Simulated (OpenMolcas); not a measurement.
Multiconfigurational calculation for Mn⁴⁺

Mn⁴⁺, among 3 point charges of −2 e at 1.84 Å, trigonal planar (D3h), whose field is part of the energies. Computed at this level: state-averaged CASSCF, active space 3 electrons in the shell 3d, basis ANO-RCC-VDZP, DKH2 scalar Hamiltonian, spin-orbit coupling by RASSI with atomic mean-field integrals (OpenMolcas).

### The input
```
&GATEWAY
Coord
1

Mn 0.0 0.0 0.0
Basis=ANO-RCC-VDZP
Group=NoSym
NoMove
AngMom=0.0 0.0 0.0
AMFI
XField
3 Angstrom 0
1.840000 0.000000 0.000000 -2.000000
-0.920000 1.593487 0.000000 -2.000000
-0.920000 -1.593487 0.000000 -2.000000
&SEWARD
&RASSCF
FileOrb=start.orb
Symmetry=1
Spin=4
nActEl=3 0 0
Inactive=9
Ras2=5
CIRoot=10 10 1
SDav=10
CIMx=300
Iter=120 100
PrWF=0.3
OrbListing=Nothing
MaxOrb=0
>>> COPY $Project.JobIph JOB001
&RASSCF
FileOrb=start.orb
Symmetry=1
Spin=2
nActEl=3 0 0
Inactive=9
Ras2=5
CIRoot=40 40 1
SDav=40
CIMx=300
Iter=120 100
PrWF=0.3
OrbListing=Nothing
MaxOrb=0
>>> COPY $Project.JobIph JOB002
&RASSI
NrOfJobIphs=2 10 40
1 2 3 4 5 6 7 8 9 10
1 2 3 4 5 6 7 8 9 10 11 12 13 14 15 16 17 18 19 20 21 22 23 24 25 26 27
28 29 30 31 32 33 34 35 36 37 38 39 40
IphNames
JOB001
JOB002
EJob
SpinOrbit
DIPRint=1.0
SOCoupling=1000.0
Subsets=2
Property=9
'ANGMOM' 1 'ANGMOM' 2 'ANGMOM' 3 'MLTPL  1' 1 'MLTPL  1' 2 'MLTPL  1' 3
'AMFI' 1 'AMFI' 2 'AMFI' 3
SOProperty=3
'ANGMOM' 1 'ANGMOM' 2 'ANGMOM' 3
```

The file start.orb holds starting orbitals from an earlier step. A driver script formed the levels outside the program, from RASSI's spin-orbit matrix and the active-space energies, averaged over the components of each term or state.

Launched with:
```bash
OMP_NUM_THREADS=1 MOLCAS_MEM=1689 MOLCAS_PROJECT=a pymolcas a.inp > a.log  # once for each step of the input, in one work folder
```

### Log (extracts)
```
--- SEWARD ---
Basis set label: MN.ANO-RCC...5S4P2D1F.

      Electronic valence basis set:
      ------------------
      Associated Effective Charge  25.000000 au
      Associated Actual Charge     25.000000 au
      Nuclear Model: Point charge

      Shell  nPrim  nBasis  Cartesian Spherical Contaminant
         s      21       5        X
         p      15       4        X
         d      10       2                 X
         f       6       1                 X
                  Relativistic Douglas-Kroll-Hess integrals:
                    - DKH order of Hamiltonian: 2
                    - DKH order of Properties : 0
                  Atomic mean-field integrals
--- RASSCF ---
Wave function specifications:
      -----------------------------

      Number of closed shell electrons          18
      Number of electrons in active shells       3
      Max number of holes in RAS1 space          0
      Max nr of electrons in RAS3 space          0
      Number of inactive orbitals                9
      Number of active orbitals                  5
      Number of secondary orbitals              20
      Spin quantum number                      1.5
      State symmetry                             1
Orbital specifications:
      -----------------------

      Symmetry species                           1
                                                 a
      Frozen orbitals                            0
      Inactive orbitals                          9
      Active orbitals                            5
      RAS1 orbitals                              0
      RAS2 orbitals                              5
      RAS3 orbitals                              0
      Secondary orbitals                        20
      Deleted orbitals                           0
      Number of basis functions                 34
      Number of CSFs                            10
      Number of root(s) required                10
      Iter CI   SX   CI       RASSCF       Energy    max ROT     max BLB   max BLB  Level Ln srch  Step   QN
          iter iter root      energy       change     param      element    value   shift minimum  type update
 Nr of preliminary CI iterations:   1
      Total energies have been shifted. Add                -1000.00 au
        1   1    8    0  -160.02051067    0.00E+00  -2.39E-01*   7  20 1 -6.07E-01*  0.00   0.00    SX    NO
        2   1    8    0  -160.41703012   -3.97E-01* -4.59E-02    9  22 1  2.16E-01*  0.00   0.00    SX    NO
        3   1    7    0  -160.42996239   -1.29E-02* -3.03E-02    7  20 1 -4.53E-02*  0.00   0.00    SX    NO
        4   1    7    0  -160.43197793   -2.02E-03* -1.65E-02    9  22 1  2.47E-02*  0.00   0.00    SX    NO
        5   1    7    0  -160.43239737   -4.19E-04*  7.25E-03    7  20 1 -1.13E-02*  0.00   0.66    QN   YES
        6   1    5    0  -160.43255120   -1.54E-04* -7.24E-04    7  20 1 -5.29E-04*  0.00   1.03    QN   YES
        7   1    5    0  -160.43255163   -4.29E-07* -3.33E-04   12  16 1  2.41E-04*  0.00   0.65    QN   YES
        8   1    4    0  -160.43255181   -1.80E-07*  8.98E-06    8  10 1 -1.30E-05   0.00   1.00    QN   YES
        9   1    3    0  -160.43255181   -2.39E-10  -2.90E-06    7  14 1  3.79E-06   0.00   0.91    QN   YES
      Convergence after  9 iterations
       10   1    3    0  -160.43255181   -2.89E-11  -2.90E-06    7  14 1  5.77E-07   0.00   0.91    QN   YES
      Natural orbitals and occupation numbers for root  1
      sym 1:   0.500000   0.500000   1.000000   0.500000   0.500000
      Natural orbitals and occupation numbers for root  2
      sym 1:   0.500000   0.500000   1.000000   0.500000   0.500000
      Natural orbitals and occupation numbers for root  3
      sym 1:   1.000000   1.000000  -0.000000   1.000000   0.000000
::    RASSCF root number  1 Total energy:  -1160.46968285
::    RASSCF root number  2 Total energy:  -1160.46966324
::    RASSCF root number  3 Total energy:  -1160.46257288
::    RASSCF root number  4 Total energy:  -1160.46257288
::    RASSCF root number  5 Total energy:  -1160.46093033
::    RASSCF root number  6 Total energy:  -1160.45687052
::    RASSCF root number  7 Total energy:  -1160.45687052
::    RASSCF root number  8 Total energy:  -1160.38658342
::    RASSCF root number  9 Total energy:  -1160.34988574
::    RASSCF root number 10 Total energy:  -1160.34988574
--- RASSCF ---
Wave function specifications:
      -----------------------------

      Number of closed shell electrons          18
      Number of electrons in active shells       3
      Max number of holes in RAS1 space          0
      Max nr of electrons in RAS3 space          0
      Number of inactive orbitals                9
      Number of active orbitals                  5
      Number of secondary orbitals              20
      Spin quantum number                      0.5
      State symmetry                             1
Orbital specifications:
      -----------------------

      Symmetry species                           1
                                                 a
      Frozen orbitals                            0
      Inactive orbitals                          9
      Active orbitals                            5
      RAS1 orbitals                              0
      RAS2 orbitals                              5
      RAS3 orbitals                              0
      Secondary orbitals                        20
      Deleted orbitals                           0
      Number of basis functions                 34
      Number of CSFs                            40
      Number of root(s) required                40
      Iter CI   SX   CI       RASSCF       Energy    max ROT     max BLB   max BLB  Level Ln srch  Step   QN
          iter iter root      energy       change     param      element    value   shift minimum  type update
 Nr of preliminary CI iterations:   1
      Total energies have been shifted. Add                -1000.00 au
        1   1    7    0  -160.29947989    0.00E+00  -1.38E-02   10  23 1 -1.13E-02*  0.00   0.00    SX    NO
        2   1    7    0  -160.30014052   -6.61E-04*  4.39E-03    8  21 1 -1.21E-02*  0.00   0.00    SX    NO
        3   1    6    0  -160.30022372   -8.32E-05* -2.28E-03    8  21 1  4.85E-03*  0.00   0.00    SX    NO
        4   1    6    0  -160.30024178   -1.81E-05* -1.36E-03    8  21 1 -2.32E-03*  0.00   0.00    SX    NO
        5   1    6    0  -160.30024603   -4.25E-06* -5.28E-04    8  21 1  1.10E-03*  0.00   0.67    QN   YES
        6   1    4    0  -160.30024742   -1.39E-06* -3.73E-05    8  21 1  1.98E-05   0.00   1.00    QN   YES
        7   1    4    0  -160.30024742   -1.41E-09  -1.19E-05    9  20 1 -1.11E-05   0.00   0.66    QN   YES
      Convergence after  7 iterations
        8   1    4    0  -160.30024742   -4.83E-10  -1.19E-05    8  10 1  2.46E-07   0.00   0.66    QN   YES
      Natural orbitals and occupation numbers for root  1
      sym 1:   0.391676   0.850585   0.850585   0.515476   0.391677
      Natural orbitals and occupation numbers for root  2
      sym 1:   0.366994   0.731688   0.829402   0.678328   0.393587
      Natural orbitals and occupation numbers for root  3
      sym 1:   0.366849   0.829403   0.678315   0.731688   0.393746
::    RASSCF root number  1 Total energy:  -1160.37865927
::    RASSCF root number  2 Total energy:  -1160.37785074
::    RASSCF root number  3 Total energy:  -1160.37785074
::    RASSCF root number  4 Total energy:  -1160.37329442
::    RASSCF root number  5 Total energy:  -1160.37329442
::    RASSCF root number  6 Total energy:  -1160.36908179
::    RASSCF root number  7 Total energy:  -1160.36904031
::    RASSCF root number  8 Total energy:  -1160.36694105
::    RASSCF root number  9 Total energy:  -1160.36413517
::    RASSCF root number 10 Total energy:  -1160.36413517
::    RASSCF root number 11 Total energy:  -1160.36309122
::    RASSCF root number 12 Total energy:  -1160.36309122
::    RASSCF root number 13 Total energy:  -1160.35725394
::    RASSCF root number 14 Total energy:  -1160.35725394
::    RASSCF root number 15 Total energy:  -1160.35203575
::    RASSCF root number 16 Total energy:  -1160.35203575
::    RASSCF root number 17 Total energy:  -1160.34043620
::    RASSCF root number 18 Total energy:  -1160.34043620
::    RASSCF root number 19 Total energy:  -1160.33722937
::    RASSCF root number 20 Total energy:  -1160.33722243
::    RASSCF root number 21 Total energy:  -1160.33034479
::    RASSCF root number 22 Total energy:  -1160.31749623
::    RASSCF root number 23 Total energy:  -1160.31749623
::    RASSCF root number 24 Total energy:  -1160.31669952
::    RASSCF root number 25 Total energy:  -1160.31669952
::    RASSCF root number 26 Total energy:  -1160.31218987
::    RASSCF root number 27 Total energy:  -1160.30461164
::    RASSCF root number 28 Total energy:  -1160.30461164
::    RASSCF root number 29 Total energy:  -1160.24673988
::    RASSCF root number 30 Total energy:  -1160.24673988
--- RASSI ---
SPIN-FREE ENERGIES:
  (Shifted by EMIN (a.u.) =      -1160.4696828527)

 SF State       Relative EMIN(au)   Rel lowest level(eV)    D:o, cm**(-1)      L_eff

     1             0.0000000000        0.0000000000              0.0000         3.0
     2             0.0000196132        0.0005337018              4.3046         3.0
     3             0.0071099708        0.1934721610           1560.4582         3.0
     4             0.0071099745        0.1934722612           1560.4590         3.0
     5             0.0087525227        0.2381682758           1920.9567         2.8
     6             0.0128123290        0.3486412325           2811.9812         2.9
     7             0.0128123304        0.3486412707           2811.9815         2.9
     8             0.0830994285        2.2612506446          18238.2164         1.5
    11             0.0910235819        2.4768778434          19977.3671         4.0
    12             0.0918321081        2.4988789646          20154.8181         3.9
    13             0.0918321086        2.4988789778          20154.8182         3.9
    14             0.0963884316        2.6228628426          21154.8155         4.0
    15             0.0963884326        2.6228628703          21154.8157         4.0
    16             0.1006010629        2.7374943788          22079.3812         4.1
    17             0.1006425396        2.7386230191          22088.4843         4.1
    18             0.1027418015        2.7957468429          22549.2190         4.9
    19             0.1055476855        2.8720988380          23165.0394         4.9
    20             0.1055476872        2.8720988845          23165.0397         4.9
    21             0.1065916302        2.9005060204          23394.1587         4.1
    22             0.1065916302        2.9005060204          23394.1587         4.1
    23             0.1124289098        3.0593464897          24675.2935         4.4
    24             0.1124289106        3.0593465115          24675.2937         4.4
    25             0.1176471015        3.2013407192          25820.5542         1.4
    26             0.1176471015        3.2013407192          25820.5542         1.4
     9             0.1197971082        3.2598453817          26292.4262         1.1
    10             0.1197971110        3.2598454588          26292.4268         1.1
    27             0.1292466561        3.5169806791          28366.3622         3.0
    28             0.1292466570        3.5169807037          28366.3624         3.0
    29             0.1324534855        3.6042429547          29070.1799         4.9
    30             0.1324604184        3.6044316072          29071.7015         4.9
    31             0.1393380664        3.7915819439          30581.1708         1.3
    32             0.1521866261        4.1412090650          33401.1037         4.9
    33             0.1521866261        4.1412090650          33401.1037         4.9
    34             0.1529833310        4.1628885083          33575.9602         2.1
    35             0.1529833310        4.1628885083          33575.9602         2.1
    36             0.1574929789        4.2856022808          34565.7135         2.0
    37             0.1650712168        4.4918166387          36228.9445         5.0
    38             0.1650712168        4.4918166387          36228.9445         5.0
    39             0.2229429697        6.0665872599          48930.3261         3.0
    40             0.2229429707        6.0665872863          48930.3263         3.0
Eigenvalues of complex Hamiltonian:
   -----------------------------------
  (Shifted by EMIN (a.u.) =      -1160.4696828527)

 SO State       Relative EMIN(au)   Rel lowest level(eV)    D:o, cm**(-1)     J-value

     1            -0.0032447595        0.0000000000              0.0000         1.4
     2            -0.0032447595        0.0000000000              0.0000         1.4
     3            -0.0013077032        0.0527099865            425.1347         1.8
     4            -0.0013077032        0.0527099865            425.1347         1.8
     5             0.0007286470        0.1081218997            872.0619         1.8
     6             0.0007286470        0.1081218997            872.0619         1.8
     7             0.0028709581        0.1664171546           1342.2449         1.7
     8             0.0028709581        0.1664171546           1342.2449         1.7
     9             0.0045777575        0.2128615305           1716.8440         2.1
    10             0.0045777575        0.2128615305           1716.8440         2.1
    11             0.0059052247        0.2489837542           2008.1894         2.5
    12             0.0059052247        0.2489837542           2008.1894         2.5
    13             0.0072791768        0.2863708965           2309.7370         2.3
    14             0.0072791768        0.2863708965           2309.7370         2.3
    15             0.0075151658        0.2927924840           2361.5306         2.8
    16             0.0075151658        0.2927924840           2361.5306         2.8
    17             0.0082301949        0.3122494163           2518.4614         2.8
    18             0.0082301949        0.3122494163           2518.4614         2.8
    19             0.0092304355        0.3394673502           2737.9888         2.8
    20             0.0092304355        0.3394673502           2737.9888         2.8
    21             0.0121117680        0.4178724015           3370.3682         3.2
    22             0.0121117680        0.4178724015           3370.3682         3.2
    23             0.0138645101        0.4655669437           3755.0506         4.1
    24             0.0138645101        0.4655669437           3755.0506         4.1
    25             0.0141580887        0.4735556241           3819.4837         4.0
    26             0.0141580887        0.4735556241           3819.4837         4.0
    27             0.0142024080        0.4747616134           3829.2107         3.4
    28             0.0142024080        0.4747616134           3829.2107         3.4
    29             0.0828367767        2.3423979301          18892.7134         1.8
    30             0.0828367767        2.3423979301          18892.7134         1.8
    31             0.0829105582        2.3444056271          18908.9066         2.2
    32             0.0829105582        2.3444056271          18908.9066         2.2
    33             0.0899551527        2.5360988079          20455.0164         3.4
    34             0.0899551527        2.5360988079          20455.0164         3.4
    35             0.0916594965        2.5824763655          20829.0766         4.4
    36             0.0916594965        2.5824763655          20829.0766         4.4
    37             0.0917976673        2.5862361858          20859.4016         3.5
    38             0.0917976673        2.5862361858          20859.4016         3.5
    39             0.0950286494        2.6741556862          21568.5202         3.8
    40             0.0950286494        2.6741556862          21568.5202         3.8
    41             0.0974529588        2.7401245062          22100.5946         3.4
Weights of the five most important spin-orbit-free states for each spin-orbit state.

 SO State  Total energy (au)           Spin-free states, spin, and weights
 -------------------------------------------------------------------------------------------------------
    1        -0.003245       1 1.5  0.4901    2 1.5  0.4870    3 1.5  0.0108    4 1.5  0.0108   28 0.5  0.0003
    2        -0.003245       1 1.5  0.4901    2 1.5  0.4870    3 1.5  0.0108    4 1.5  0.0108   28 0.5  0.0003
    3        -0.001308       1 1.5  0.4887    2 1.5  0.4795    3 1.5  0.0154    4 1.5  0.0154    6 1.5  0.0002
    4        -0.001308       1 1.5  0.4887    2 1.5  0.4795    3 1.5  0.0154    4 1.5  0.0154    6 1.5  0.0002
    5         0.000729       2 1.5  0.4918    1 1.5  0.4828    3 1.5  0.0126    4 1.5  0.0126   21 0.5  0.0001
    6         0.000729       2 1.5  0.4918    1 1.5  0.4828    3 1.5  0.0126    4 1.5  0.0126   21 0.5  0.0001
    7         0.002871       2 1.5  0.5011    1 1.5  0.4981   22 0.5  0.0004   21 0.5  0.0004   32 0.5  0.0000
    8         0.002871       2 1.5  0.5011    1 1.5  0.4981   22 0.5  0.0004   21 0.5  0.0004   32 0.5  0.0000
    9         0.004578       3 1.5  0.4541    4 1.5  0.4541    6 1.5  0.0333    7 1.5  0.0333    5 1.5  0.0243
   10         0.004578       3 1.5  0.4541    4 1.5  0.4541    6 1.5  0.0333    7 1.5  0.0333    5 1.5  0.0243
   11         0.005905       3 1.5  0.4186    4 1.5  0.4186    6 1.5  0.0478    7 1.5  0.0478    5 1.5  0.0460
   12         0.005905       3 1.5  0.4186    4 1.5  0.4186    6 1.5  0.0478    7 1.5  0.0478    5 1.5  0.0460
```

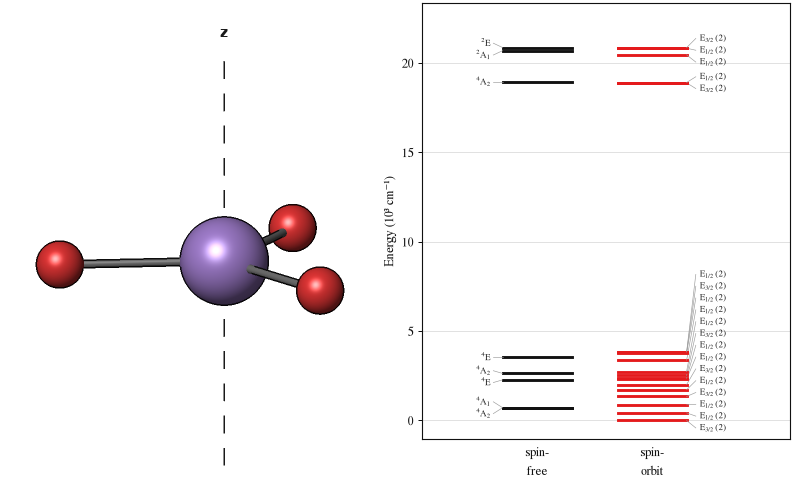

*Mn⁴⁺ (3d³) among 3 point charges of −2 e at 1.84 Å, arranged as: trigonal planar (D3h), with its levels. Labels give the representation in O, Td, D4 or D3 as the site allows (double group for half-integer spin) where it could be assigned and, in brackets, the degeneracy; spin-free states, where drawn, share the zero of the spin-orbit levels.*

The ground level is E₃/₂, a Kramers doublet, 100 % from states of spin multiplicity 4. Its principal g values are all close to zero. The next level lies at 425 cm⁻¹ (E₁/₂). The lowest spin-free state is ⁴A₂, from the free-ion F term; of the same spin there follow at 4 cm⁻¹ (⁴A₁), 1,560 cm⁻¹ (⁴E) and 1,920 cm⁻¹ (⁴A₂) above it.

### Results in brief

- outcome: converged
- energy of the lowest spin-free term: −1160.46968 hartree
- energy of the lowest spin-orbit level: −1160.47293 hartree
- largest spread among components of a term: 0.0 cm⁻¹
- hardware: 1 thread of Arm Neoverse V2, 24 GiB of memory available, shared host
- wall time: 9.1 s
- peak memory: 0.35 GiB

### Remarks

Without dynamic correlation the splittings between terms come out too large, often by 20 to 50 %. To bear in mind: point charges lack covalency, field too small at true ligand charges.
